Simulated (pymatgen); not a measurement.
# Site occupancy in a powder pattern: Cd for Zn in K₂ZnH₄

K₂ZnH₄ (space group Pnma, No. 62); a = 7.727 Å, b = 5.780 Å and c = 10.188 Å (computed by DFT). Kinematic patterns for X-rays of 0.8266 Å, with 5 %, 40 % and 50 % of the Zn atoms replaced at random by Cd. Each pattern is scaled to its strongest line.

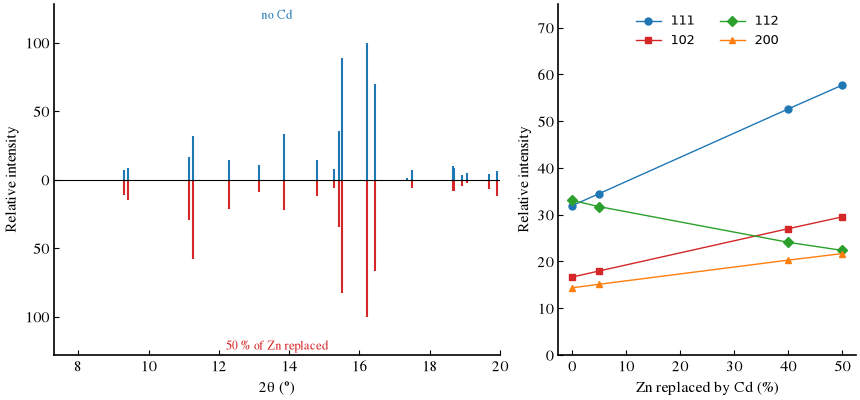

(111) at 11.26° changes most, from 32 % of the strongest line to 58 %. Cd has 48 electrons, Zn 30, so the site scatters X-rays more strongly, and lines in which it adds to or cancels the other atoms grow or fade. The cell was kept fixed, so the lines stay where they are; in a real solid solution the lattice constants would change too and shift them. Whether K₂ZnH₄ takes this structure at room conditions isn't tested here.

Wall times of the underlying runs (pymatgen, X-ray powder pattern, K2ZnH4): 4 runs, 3.7 to 4.7 s each, on 1 thread of AMD EPYC 7R43 (Zen 3), shared host.
